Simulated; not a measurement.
# How the atoms of BaO₂ vibrate

BaO₂, orthorhombic, space group Cmmm (No. 65). Drawn is one of the zone-centre modes. The arrows give direction and relative size of each atom's displacement. Modes computed with LDA by linear response (a plane-wave cutoff of 420 eV and 8 × 8 × 8 k-points), at the computed lattice constants.

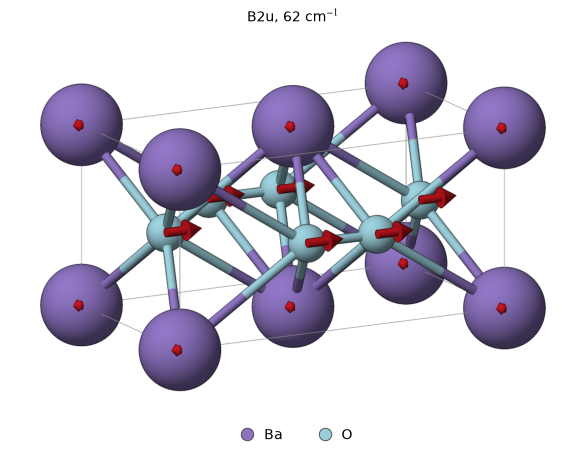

The B2u mode at 62 cm⁻¹: O has 81 % of the kinetic energy. It absorbs infrared light. The electric field that a polar vibration sets up near the zone centre splits off a longitudinal mode at a higher frequency, which isn't drawn here.

The structure is taken as given: this run doesn't tell whether it is the form that the compound takes at room conditions.

The run (DFPT phonons, LDA, BaO2, 3 atoms, k-mesh 8×8×8, cutoff 420 eV) took 2.1 min on 2 threads of Arm Neoverse V1, shared host.
